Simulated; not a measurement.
System: Sn2Pt.

Input

```
crystal:
  lattice:
    - [0.0, 3.2125, 3.2125]
    - [3.2125, 0.0, 3.2125]
    - [3.2125, 3.2125, 0.0]
  atoms:
    - { symbol: Sn, position: [0.25, 0.25, 0.25] }
    - { symbol: Sn, position: [0.75, 0.75, 0.75] }
    - { symbol: Pt, position: [0.0, 0.0, 0.0] }
basis:
  ecutwfc: 420
kpoints:
  mp_grid: { grid: [12, 12, 12] }
hamiltonian:
  xc: lda
scf:
  occupations: { method: gaussian, width: 0.1 }
output:
  forces: true
  stress: true
  eigenvalues: true
  write_density: true
  write_potential: true
  elf: true
  volumetric_format: npy
relax:
  adjacent_minimum: "off"
  f_tol: 0.005
  max_steps: 80
  cell: { stress_tol: 0.05 }
```

Launched as:

```sh
dft run input.yaml --threads 1 --pin off --max-ram 3072MiB --backend cpu --events-out ev --progress --plain --runs-dir out
```

Below, planes, directions and counts refer to the conventional cell (a = 6.41 Å, b = 6.41 Å, c = 6.41 Å, α = 90.00°, β = 90.00°, γ = 90.00°).

The fields are those of the run's last geometry, not of the input's.

Space group Fm-3m.

All numbers below come from an electronic-structure code, DFT LDA, scalar-relativistic, plane waves, PAW.

**What will maps of the valence pseudo-density and electron localisation function show?**

Sn–Pt (2.77 Å): ρ is about 0.37 e/Å³ halfway; the ELF is about 0.40 at the midpoint.

**Does the calculation make it a metal, or give it a gap?**

It is metallic or semimetallic at this level of theory: no gap opens.

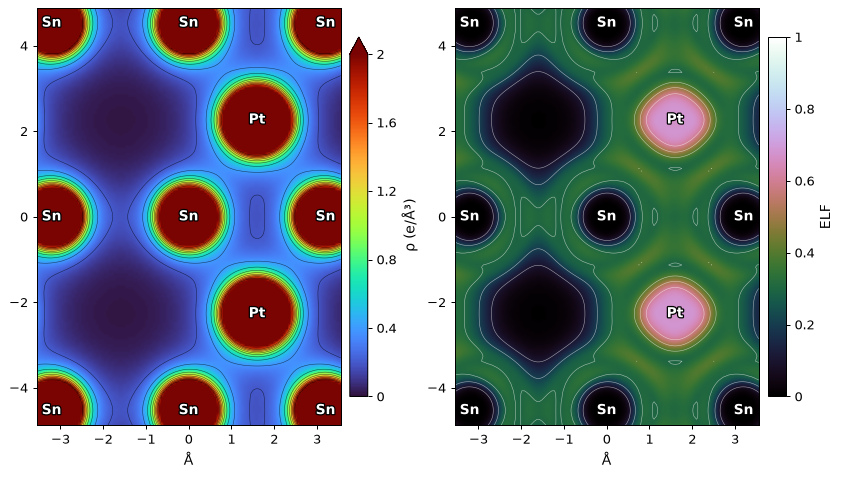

Computed valence pseudo-density and electron localisation function on the (011) plane of the conventional cell, in this order. 

The density is the valence pseudo-density of a PAW calculation; it isn't the true density close to the nuclei.

Cost: a run of the LDA cell relaxation behind this (3 atoms in its input) took 26 s of wall time on one thread of Arm Neoverse V2, with a peak memory of 0.41 GiB. The host was shared, so the time is rough. The program was a development build.
